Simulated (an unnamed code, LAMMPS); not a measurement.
# Zn23Cd16S39 with crystalline order left by the classical run (78 atoms): a short ab initio trajectory

How do the atoms of Zn23Cd16S39 with crystalline order left by the classical run (78 atoms) move, and what local order do they keep?

Calculated with the unnamed code; Kohn-Sham DFT, LDA, PAW (set soft_2), plane waves.

### Step 1. The structure

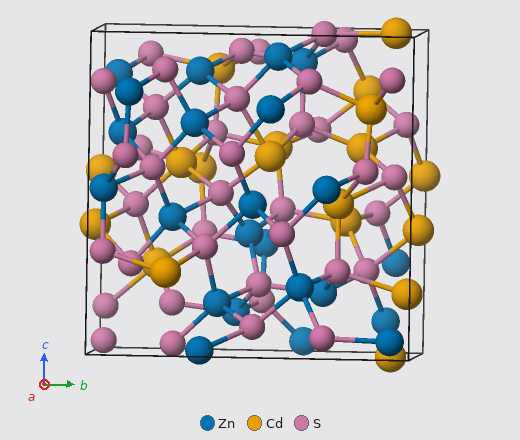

The cell as given, slightly off an axis (zinc blue, cadmium orange, sulfur pink). Bonds to atoms that aren't drawn are left out. Some periodic images of atoms are drawn too.

The cell holds 78 atoms: 23 Zn, 16 Cd and 39 S. Cell: a = 12.226 Å, b = 12.226 Å, c = 12.226 Å, α = 90.0°, β = 90.0°, γ = 90.0°. 78 atoms (23 Zn, 16 Cd, 39 S) placed at random at 4.14 g/cm³, melted at 2500 K for 10 ps at fixed volume with the Stillinger-Weber II-VI potential (Zhou et al., Phys. Rev. B 88, 085309 (2013)). Quenched from 2500 K to 500 K at 5 K/ps and fixed volume, held 5 ps.

Before any run, some limits are plain. The quench rate of 5 K/ps is many orders above laboratory rates, so the cell is likely richer in defects and strain than a real sample. The network of bonds at the start is that of the classical potential that made the cell. Only the Γ point is sampled, in a cell whose shortest periodic width is 12 Å.

### Step 2. Making the structure

A classical potential supplies the starting structure, since it reaches far longer times than DFT.

This step: classical MD, Stillinger-Weber II-VI potential (Zhou et al., Phys. Rev. B 88, 085309 (2013)) (LAMMPS 22 Jul 2025 - Update 4).

in.lmp

```
# melt-quench of Zn23Cd16S39
units metal
atom_style atomic
boundary p p p
region box block 0 12.2258 0 12.2258 0 12.2258
create_box 3 box
mass 1 65.3800   # Zn
mass 2 112.4140   # Cd
mass 3 32.0600   # S
create_atoms 1 random 23 225607 NULL overlap 2.06 maxtry 2000
create_atoms 2 random 16 225614 NULL overlap 2.06 maxtry 2000
create_atoms 3 random 39 225621 NULL overlap 2.06 maxtry 2000
pair_style sw
pair_coeff * * CdTeZnSeHgS0.sw Zn Cd S
neigh_modify delay 0 every 1 check yes
thermo_style custom step time temp pe press density
thermo_modify norm yes
timestep 0.001
thermo 100
min_style cg
minimize 1e-4 1e-4 200 2000
reset_timestep 0
velocity all create 2500 225608 mom yes dist gaussian
fix lim all nve/limit 0.05
fix lan all langevin 2500 2500 0.1 225609 zero yes
thermo 500
run 1000 post no
unfix lim
unfix lan
thermo 1666
fix md all nvt temp 2500 2500 0.1
run 10000 post no
unfix md
thermo 40000
fix md all nvt temp 2500 500 0.1
run 400000 post no
unfix md
thermo 2500
fix md all nvt temp 500 500 0.1
run 5000 post no
unfix md
write_dump all custom glass.dump id type xs ys zs modify sort id
```

Started as:

```sh
> lmp -in in.lmp -log none -nocite
```

The program printed:

```text
LAMMPS (22 Jul 2025 - Update 4)
Created orthogonal box = (0 0 0) to (12.2258 12.2258 12.2258)
Created 23 atoms
Created 16 atoms
Created 39 atoms
   Step          Time           Temp          PotEng         Press         Density
         0   0              0              0.90932866     660643.42      4.1370104
        82   0.082          0             -2.3458282      2165.7476      4.1370104
Minimization stats:
  Stopping criterion = energy tolerance
  Energy initial, next-to-last, final =
     0.909328660650868  -2.34561597914755  -2.34582817859177
[... 15 lines left out ...]
[... 1 line left out ...]
   Step          Time           Temp          PotEng         Press         Density
[... 12 lines left out ...]
   Step          Time           Temp          PotEng         Press         Density
    411000   411            446.63669     -2.6510931      7293.3678      4.1370104
    412500   412.5          518.88124     -2.6429748      2146.3213      4.1370104
    415000   415            454.64134     -2.6500594      10477.679      4.1370104
    416000   416            533.30116     -2.6498012      5142.0892      4.1370104
```

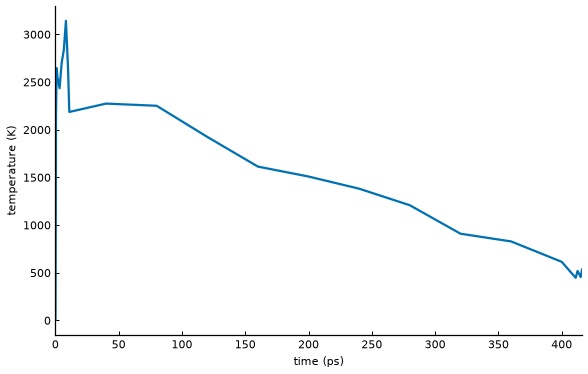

Temperature, plotted against time.

### Step 3. Dynamics started at 300 K

A Nosé–Hoover thermostat steers the temperature while disturbing the dynamics little. The time step is 2.0 fs.

input.yaml

```yaml
crystal:
  lattice:
    - [12.2258, 0.0, 0.0]
    - [0.0, 12.2258, 0.0]
    - [0.0, 0.0, 12.2258]
  atoms:
    - { symbol: Zn, position: [0.12058, 0.63513, 0.03336] }
    - { symbol: Zn, position: [0.62654, 0.24576, 0.42232] }
    - { symbol: Zn, position: [0.65693, 0.3896, 0.15984] }
    - { symbol: Zn, position: [0.59663, 0.08565, 0.68066] }
    - { symbol: Zn, position: [0.95865, 0.93907, 0.05594] }
    - { symbol: Zn, position: [0.29058, 0.89596, 0.10307] }
    - { symbol: Zn, position: [0.40898, 0.63303, 0.9026] }
    - { symbol: Zn, position: [0.52067, 0.31836, 0.87301] }
    - { symbol: Zn, position: [0.7884, 0.31655, 0.71817] }
    - { symbol: Zn, position: [0.39804, 0.47394, 0.36967] }
    - { symbol: Zn, position: [0.02351, 0.91251, 0.27866] }
    - { symbol: Zn, position: [0.54283, 0.71139, 0.19449] }
    - { symbol: Zn, position: [0.85487, 0.65356, 0.21714] }
    - { symbol: Zn, position: [0.80072, 0.50045, 0.46869] }
    - { symbol: Zn, position: [0.11118, 0.51009, 0.33342] }
    - { symbol: Zn, position: [0.92066, 0.34909, 0.01802] }
    - { symbol: Zn, position: [0.99402, 0.73696, 0.52339] }
    - { symbol: Zn, position: [0.36483, 0.43454, 0.1259] }
    - { symbol: Zn, position: [0.8581, 0.04139, 0.51362] }
    - { symbol: Zn, position: [0.96233, 0.55794, 0.76826] }
    - { symbol: Zn, position: [0.99196, 0.1207, 0.81574] }
    - { symbol: Zn, position: [0.3362, 0.05827, 0.85632] }
    - { symbol: Zn, position: [0.69332, 0.56679, 0.92546] }
    - { symbol: Cd, position: [0.24702, 0.54834, 0.63581] }
    - { symbol: Cd, position: [0.59175, 0.9263, 0.00197] }
    - { symbol: Cd, position: [0.21636, 0.18142, 0.26843] }
    - { symbol: Cd, position: [0.81416, 0.86247, 0.77045] }
    - { symbol: Cd, position: [0.37077, 0.25905, 0.58463] }
    - { symbol: Cd, position: [0.39725, 0.81864, 0.6391] }
    - { symbol: Cd, position: [0.14654, 0.82536, 0.81097] }
    - { symbol: Cd, position: [0.6797, 0.76066, 0.47351] }
    - { symbol: Cd, position: [0.16206, 0.003, 0.5521] }
    - { symbol: Cd, position: [0.28883, 0.76751, 0.41163] }
    - { symbol: Cd, position: [0.20773, 0.36384, 0.87383] }
    - { symbol: Cd, position: [0.04548, 0.3056, 0.56101] }
    - { symbol: Cd, position: [0.46808, 0.00015, 0.3911] }
    - { symbol: Cd, position: [0.71846, 0.97939, 0.19888] }
    - { symbol: Cd, position: [0.58564, 0.54338, 0.61414] }
    - { symbol: Cd, position: [0.91911, 0.23984, 0.25801] }
    - { symbol: S, position: [0.04084, 0.47861, 0.92388] }
    - { symbol: S, position: [0.95743, 0.72962, 0.06299] }
    - { symbol: S, position: [0.8464, 0.85028, 0.57816] }
    - { symbol: S, position: [0.51669, 0.38886, 0.49584] }
    - { symbol: S, position: [0.38296, 0.43994, 0.93378] }
    - { symbol: S, position: [0.70984, 0.76258, 0.26456] }
    - { symbol: S, position: [0.72851, 0.1854, 0.57709] }
    - { symbol: S, position: [0.25689, 0.7529, 0.97077] }
    - { symbol: S, position: [0.64793, 0.43969, 0.79155] }
    - { symbol: S, position: [0.26377, 0.94804, 0.71184] }
    - { symbol: S, position: [0.58798, 0.11805, 0.2753] }
    - { symbol: S, position: [0.79583, 0.50565, 0.09088] }
    - { symbol: S, position: [0.83302, 0.22402, 0.88273] }
    - { symbol: S, position: [0.14176, 0.02211, 0.13184] }
    - { symbol: S, position: [0.00262, 0.11299, 0.61918] }
    - { symbol: S, position: [0.4291, 0.63247, 0.71093] }
    - { symbol: S, position: [0.16211, 0.14907, 0.91444] }
    - { symbol: S, position: [0.62048, 0.25305, 0.0301] }
    - { symbol: S, position: [0.40781, 0.02998, 0.03157] }
    - { symbol: S, position: [0.07232, 0.3213, 0.36153] }
    - { symbol: S, position: [0.08962, 0.66871, 0.6872] }
    - { symbol: S, position: [0.40789, 0.83878, 0.2614] }
    - { symbol: S, position: [0.25335, 0.56985, 0.44232] }
    - { symbol: S, position: [0.51663, 0.51146, 0.21607] }
    - { symbol: S, position: [0.94146, 0.59954, 0.38262] }
    - { symbol: S, position: [0.7452, 0.35271, 0.33491] }
    - { symbol: S, position: [0.11069, 0.85627, 0.43279] }
    - { symbol: S, position: [0.88133, 0.04286, 0.31946] }
    - { symbol: S, position: [0.6882, 0.02742, 0.83935] }
    - { symbol: S, position: [0.56794, 0.7026, 0.99468] }
    - { symbol: S, position: [0.83619, 0.67078, 0.85364] }
    - { symbol: S, position: [0.18747, 0.50744, 0.15906] }
    - { symbol: S, position: [0.29756, 0.11703, 0.45154] }
    - { symbol: S, position: [0.9041, 0.43829, 0.62742] }
    - { symbol: S, position: [0.21448, 0.35439, 0.67511] }
    - { symbol: S, position: [0.45052, 0.1801, 0.75638] }
    - { symbol: S, position: [0.39256, 0.23855, 0.15149] }
    - { symbol: S, position: [0.55431, 0.92662, 0.55583] }
    - { symbol: S, position: [0.97818, 0.93338, 0.86478] }
kpoints:
  mp_grid: { grid: [1, 1, 1] }
hamiltonian:
  xc: lda
scf:
  occupations: { method: gaussian, width: 0.025 }
output:
  forces: true
md:
  timestep: 2.0
  n_steps: 52
  ensemble: nvt_nose_hoover
  temperature: 300
  initial_velocities: maxwell_boltzmann
  seed: 9624
```

Started as:

```sh
> dft run input.yaml --threads 4 --pin off --max-ram 8192MiB --backend cpu --events-out ev --progress --plain --runs-dir out
```

The program printed:

```text
Warning: md: disabling space-group detection — thermal motion breaks the input geometry's symmetry, so no spatial operation reduces the k-mesh or symmetrises the density; time reversal is kept, so that k and −k are solved as one point where they differ and the mesh holds both, and exact exchange and, on two spinor components, a DFT+U term hold to it where the run has them: [...]
Engine: dft, x86_64-unknown-linux-gnu
Pseudopotentials: kind: paw
Pseudopotential: Zn, paw, valence charge 12, recommended cutoff 420 eV (normal), Zn.paw
Pseudopotential: Cd, paw, valence charge 20, recommended cutoff 420 eV (normal), Cd.paw
Pseudopotential: S, paw, valence charge 6, recommended cutoff 420 eV (normal), S.paw
[... 3 lines on functional and potentials left out ...]
Crystal: 78 atoms, lattice volume = 1827.393 Å³
Basis set: ecut = 420 eV, 35729 PW (Γ)
Bands: 498, of which v1, the nominal top of the filled ones, is band 415 counted from 1 (414 counted from 0)
Symmetry: 1 space group operations
k-points: 1
[... 10 lines on functional and potentials left out ...]
Initial density: superposition of atomic densities (neutral atoms: chi_scale 0, normalization atom), corrected by the library's trained network
Initial wavefunctions: pseudopotential atomic-orbital guess
Functional: x = slater, c = lda
SCF iter   1: F=—  HF=-238492.652033 eV  |F-HF|=—  |Δ(HF+E_count)|=         —  Δρ=8.63e-3  dr2=2.58e0  ethr=1.77e-3  ⟨swp⟩=6.0  Hψ=1800  notcnv=0  defer=28
preconditioner: auto → LDOS  [insulator: Δε(μ)=0.065 eV  Ē_g=10.130 eV  σ=0.025 eV  W_gap=0.93  n_scr=436 (ndim 8)  ℏωp=23.0 eV  f_vac=0.082  D(μ)=16.67/eV (n_scr^D=80)  ε∞_Penn≈6.2  β→1.0]
SCF iter   2: F=—  HF=-238492.515894 eV  |F-HF|=—  |Δ(HF+E_count)|=   1.36e-1  Δρ=1.01e-2  dr2=3.66e0  ethr=3.11e-4  ⟨swp⟩=3.0  Hψ=968  notcnv=0  defer=78
SCF iter   3: F=—  HF=-238492.177969 eV  |F-HF|=—  |Δ(HF+E_count)|=   3.38e-1  Δρ=2.52e-3  dr2=2.97e-1  ethr=3.11e-4  ⟨swp⟩=2.0  Hψ=738  notcnv=0  defer=78
SCF iter   4: F=—  HF=-238492.150733 eV  |F-HF|=—  |Δ(HF+E_count)|=   2.72e-2  Δρ=1.13e-3  dr2=6.64e-2  ethr=3.58e-5  ⟨swp⟩=3.0  Hψ=898  notcnv=0  defer=75
SCF iter   5: F=—  HF=-238492.145856 eV  |F-HF|=—  |Δ(HF+E_count)|=   4.88e-3  Δρ=7.25e-4  dr2=2.28e-2  ethr=8.00e-6  ⟨swp⟩=2.0  Hψ=737  notcnv=0  defer=75
SCF iter   6: F=—  HF=-238492.143663 eV  |F-HF|=—  |Δ(HF+E_count)|=   2.19e-3  Δρ=5.68e-4  dr2=1.77e-2  ethr=2.75e-6  ⟨swp⟩=2.0  Hψ=655  notcnv=0  defer=75
SCF iter   7: F=—  HF=-238492.143247 eV  |F-HF|=—  |Δ(HF+E_count)|=   4.17e-4  Δρ=4.53e-4  dr2=1.03e-2  ethr=2.13e-6  ⟨swp⟩=2.0  Hψ=437  notcnv=0  defer=75
SCF iter   8: F=—  HF=-238492.142896 eV  |F-HF|=—  |Δ(HF+E_count)|=   3.51e-4  Δρ=2.20e-4  dr2=2.63e-3  ethr=1.24e-6  ⟨swp⟩=2.0  Hψ=645  notcnv=0  defer=75
SCF iter   9: F=—  HF=-238492.142707 eV  |F-HF|=—  |Δ(HF+E_count)|=   1.90e-4  Δρ=1.42e-4  dr2=1.09e-3  ethr=3.17e-7  ⟨swp⟩=2.0  Hψ=645  notcnv=0  defer=75
SCF iter  10: F=—  HF=-238492.142663 eV  |F-HF|=—  |Δ(HF+E_count)|=   4.37e-5  Δρ=1.08e-4  dr2=6.11e-4  ethr=1.31e-7  ⟨swp⟩=2.0  Hψ=645  notcnv=0  defer=75
SCF iter  11: F=—  HF=-238492.142701 eV  |F-HF|=—  |Δ(HF+E_count)|=   3.83e-5  Δρ=6.85e-5  dr2=2.57e-4  ethr=7.36e-8  ⟨swp⟩=2.0  Hψ=644  notcnv=0  defer=75
SCF iter  12: F=—  HF=-238492.142489 eV  |F-HF|=—  |Δ(HF+E_count)|=   2.13e-4  Δρ=4.24e-5  dr2=9.70e-5  ethr=3.09e-8  ⟨swp⟩=2.0  Hψ=644  notcnv=0  defer=75
SCF iter  13: F=—  HF=-238492.142626 eV  |F-HF|=—  |Δ(HF+E_count)|=   1.37e-4  Δρ=2.59e-5  dr2=3.04e-5  ethr=1.17e-8  ⟨swp⟩=2.0  Hψ=737  notcnv=0  defer=75
SCF iter  14: F=—  HF=-238492.146247 eV  |F-HF|=—  |Δ(HF+E_count)|=   3.62e-3  Δρ=1.55e-5  dr2=1.11e-5  ethr=3.67e-9  ⟨swp⟩=2.0  Hψ=655  notcnv=0  defer=75
SCF iter  15: F=—  HF=-238492.146246 eV  |F-HF|=—  |Δ(HF+E_count)|=   1.43e-6  Δρ=9.37e-6  dr2=4.16e-6  ethr=1.33e-9  ⟨swp⟩=2.0  Hψ=655  notcnv=0  defer=75
SCF iter  16: F=—  HF=-238492.146246 eV  |F-HF|=—  |Δ(HF+E_count)|=   3.88e-7  Δρ=5.39e-6  dr2=1.21e-6  ethr=5.01e-10  ⟨swp⟩=2.0  Hψ=655  notcnv=0  defer=75
SCF iter  17: F=—  HF=-238492.146245 eV  |F-HF|=—  |Δ(HF+E_count)|=   1.40e-7  Δρ=3.15e-6  dr2=4.62e-7  ethr=1.46e-10  ⟨swp⟩=2.0  Hψ=655  notcnv=0  defer=75
SCF iter  18: F=—  HF=-238492.146245 eV  |F-HF|=—  |Δ(HF+E_count)|=   5.24e-8  Δρ=1.61e-6  dr2=1.24e-7  ethr=5.57e-11  ⟨swp⟩=2.0  Hψ=655  notcnv=0  defer=75
SCF iter  19: F=-238492.146245 eV  HF=-238492.146245 eV  |F-HF|=3.20e-8  |Δ(HF+E_count)|=   1.37e-8  Δρ=8.80e-7  dr2=3.59e-8  ethr=9.40e-12  ⟨swp⟩=3.0  Hψ=1244  notcnv=0
SCF 1 converged in 19 iterations: F = -238492.146245 eV  dr2 = 3.59e-8
  greatest PAW one-centre occupation: 1.000 electrons in one spin orbital (limit 2), on the Cd atom at site 28 (counted from 0), in its partial waves of l = 0
md step     0: t =     0.00 fs  T =   300.0 K  F+E_penalty+E_count = -238492.14624529 eV  E_kin = 2.985906 eV  conserved = -238489.16033931 eV  (19 SCF iters)
[... from here on, the SCF cycles and remarks between the steps are left out ...]
md step     1: t =     2.00 fs  T =   301.7 K  F+E_penalty+E_count = -238492.16268852 eV  E_kin = 3.002366 eV  conserved = -238489.16032064 eV  (15 SCF iters)
[...]
md step     6: t =    12.00 fs  T =   353.8 K  F+E_penalty+E_count = -238492.68430414 eV  E_kin = 3.521757 eV  conserved = -238489.16101725 eV  (5 SCF iters)
md step     7: t =    14.00 fs  T =   371.5 K  F+E_penalty+E_count = -238492.86170551 eV  E_kin = 3.697501 eV  conserved = -238489.16130722 eV  (5 SCF iters)
md step     8: t =    16.00 fs  T =   390.7 K  F+E_penalty+E_count = -238493.05494753 eV  E_kin = 3.888249 eV  conserved = -238489.16163254 eV  (5 SCF iters)
md step     9: t =    18.00 fs  T =   410.8 K  F+E_penalty+E_count = -238493.25919294 eV  E_kin = 4.088894 eV  conserved = -238489.16197628 eV  (5 SCF iters)
md step    10: t =    20.00 fs  T =   431.4 K  F+E_penalty+E_count = -238493.46936227 eV  E_kin = 4.294043 eV  conserved = -238489.16231919 eV  (13 SCF iters)
md step    11: t =    22.00 fs  T =   452.0 K  F+E_penalty+E_count = -238493.68043745 eV  E_kin = 4.498326 eV  conserved = -238489.16264103 eV  (5 SCF iters)
md step    12: t =    24.00 fs  T =   471.9 K  F+E_penalty+E_count = -238493.88776858 eV  E_kin = 4.696711 eV  conserved = -238489.16292636 eV  (4 SCF iters)
md step    13: t =    26.00 fs  T =   490.8 K  F+E_penalty+E_count = -238494.08731961 eV  E_kin = 4.884756 eV  conserved = -238489.16316733 eV  (4 SCF iters)
md step    14: t =    28.00 fs  T =   508.3 K  F+E_penalty+E_count = -238494.27582938 eV  E_kin = 5.058797 eV  conserved = -238489.16335969 eV  (4 SCF iters)
md step    15: t =    30.00 fs  T =   524.1 K  F+E_penalty+E_count = -238494.45087452 eV  E_kin = 5.216024 eV  conserved = -238489.16350356 eV  (5 SCF iters)
md step    16: t =    32.00 fs  T =   538.0 K  F+E_penalty+E_count = -238494.61081638 eV  E_kin = 5.354438 eV  conserved = -238489.16361200 eV  (4 SCF iters)
md step    17: t =    34.00 fs  T =   549.9 K  F+E_penalty+E_count = -238494.75462537 eV  E_kin = 5.472693 eV  conserved = -238489.16370923 eV  (5 SCF iters)
md step    18: t =    36.00 fs  T =   559.6 K  F+E_penalty+E_count = -238494.88159889 eV  E_kin = 5.569844 eV  conserved = -238489.16381742 eV  (5 SCF iters)
md step    19: t =    38.00 fs  T =   567.2 K  F+E_penalty+E_count = -238494.99101875 eV  E_kin = 5.645023 eV  conserved = -238489.16395612 eV  (4 SCF iters)
md step    20: t =    40.00 fs  T =   572.4 K  F+E_penalty+E_count = -238495.08182997 eV  E_kin = 5.697134 eV  conserved = -238489.16414193 eV  (13 SCF iters)
md step    21: t =    42.00 fs  T =   575.2 K  F+E_penalty+E_count = -238495.15244474 eV  E_kin = 5.724690 eV  conserved = -238489.16437607 eV  (5 SCF iters)
md step    22: t =    44.00 fs  T =   575.3 K  F+E_penalty+E_count = -238495.20077976 eV  E_kin = 5.725883 eV  conserved = -238489.16463577 eV  (4 SCF iters)
md step    23: t =    46.00 fs  T =   572.6 K  F+E_penalty+E_count = -238495.22461542 eV  E_kin = 5.698953 eV  conserved = -238489.16487419 eV  (4 SCF iters)
[...]
md step    45: t =    90.00 fs  T =   594.2 K  F+E_penalty+E_count = -238496.59429640 eV  E_kin = 5.913999 eV  conserved = -238489.16482119 eV  (4 SCF iters)
md step    46: t =    92.00 fs  T =   597.1 K  F+E_penalty+E_count = -238496.67630296 eV  E_kin = 5.943056 eV  conserved = -238489.16472420 eV  (4 SCF iters)
md step    47: t =    94.00 fs  T =   599.1 K  F+E_penalty+E_count = -238496.74962461 eV  E_kin = 5.962510 eV  conserved = -238489.16460892 eV  (4 SCF iters)
md step    48: t =    96.00 fs  T =   600.3 K  F+E_penalty+E_count = -238496.81648430 eV  E_kin = 5.974508 eV  conserved = -238489.16448897 eV  (4 SCF iters)
md step    49: t =    98.00 fs  T =   601.0 K  F+E_penalty+E_count = -238496.87921526 eV  E_kin = 5.981314 eV  conserved = -238489.16437429 eV  (3 SCF iters)
md step    50: t =   100.00 fs  T =   601.3 K  F+E_penalty+E_count = -238496.94007477 eV  E_kin = 5.985123 eV  conserved = -238489.16427163 eV  (9 SCF iters)
md step    51: t =   102.00 fs  T =   601.6 K  F+E_penalty+E_count = -238497.00110751 eV  E_kin = 5.987917 eV  conserved = -238489.16418379 eV  (4 SCF iters)
md step    52: t =   104.00 fs  T =   602.0 K  F+E_penalty+E_count = -238497.06408134 eV  E_kin = 5.991398 eV  conserved = -238489.16411574 eV  (10 SCF iters)
SCF converged after 10 iterations
Free energy (F): -238497.064081 eV
Harris-Foulkes:  -238497.064081 eV  (|F-HF|=3.09e-8)
Internal energy: -238497.064069 eV  (E = F + TS)
E sigma→0 (E₀):  -238497.064075 eV
Entropy (-TS):   -0.000012 eV (-0.000 meV/atom)
Fermi energy:    5.621870 eV
--- Per-component energies (eV) ---
  E_band       = -9008.214020
  E_kinetic    = 15265.015636
  E_local      = -121494.979851  (includes V_loc(G=0)·N_el)
  E_nonlocal   = 15992.648626
  E_hartree    = 53714.324929
  E_xc         = -9656.287484
  E_vxc        = -8165.184045  (∫ρ·V_xc dr)
  E_paw        = -125737.371828  (= ΣΔE_a)
  E_vpaw       = -18034.366631  (= ΣTr[D̂ρ^β])
  E_aug_tail   = -0.008180  (compensation charges beyond the density's cutoff)
  E_ewald      = -66634.459972
  E_core_change = 54.054055  (= ΣΔE_core)
  E_smearing   = -0.000012  (= −TS)
  E_closure    = 0.000000  (closes the sum)
  Σ components = -238497.064081   (vs F -238497.064081, Δ=0.00e0)
--- Forces (eV/Å), atoms counted from 1 ---
  atom   1  Zn    -1.09164789     1.05720378    -0.22893764
  atom   2  Zn    -0.18862712    -0.46587090     0.08823327
  atom   3  Zn     0.64811162    -0.40799726    -0.42842594
  atom   4  Zn    -0.91329124     0.77193039    -1.17847205
  atom   5  Zn    -0.17795853    -0.19101869    -0.03608723
  atom   6  Zn     0.96024085    -1.08979231    -0.15197179
  atom   7  Zn    -0.13287271     0.03412653    -0.52228582
  atom   8  Zn    -0.33266553    -0.30687894     0.27753895
  atom   9  Zn     0.16608827     0.11805109    -0.05773934
  atom  10  Zn    -0.44352733    -0.09240861     0.32176889
  atom  11  Zn     0.29409891     0.30319958    -1.11835084
  atom  12  Zn     0.16391940    -0.18720703    -0.09208766
  atom  13  Zn    -0.01108202     0.30216473    -0.35519178
  atom  14  Zn    -0.46368757    -0.51019250     0.28509456
[...]
atom  77  S     -0.16509841     0.00468936     0.56712706
  atom  78  S     -0.45511584     0.22169183    -0.07012382
  max |Σ_I F_I| component: 1.97e-4 eV/Å
--- MD trajectory: 52 steps, t = 0.0 → 104.0 fs ---
  final state: T = 602.0 K   F+E_penalty+E_count = -238497.06408134 eV   E_kin = 5.991398 eV
  conserved energy: peak-to-peak 4.702e-3 eV (6.028e-5 eV/atom) over 104.0 fs
```

Wall time 4.8 min (4 threads of AMD EPYC 9R45, shared host); peak memory 2.9 GiB.

The column dr2 measures how far the density is from self-consistency, as an energy; F and HF (Harris–Foulkes) agree once it is small.

The program notes that it switched symmetry off.

(Part 1 of 3 ends here.)

[Logs are printed without paths, hosts, clocks, repeated set-up lines and the standing remarks that a program may print on its own settings, such as how far it seeks lower states.]

[Hosts, paths, dates, database ids (printed as entryN), source tags and the programs' standing remarks are cut or masked in the printed files.]
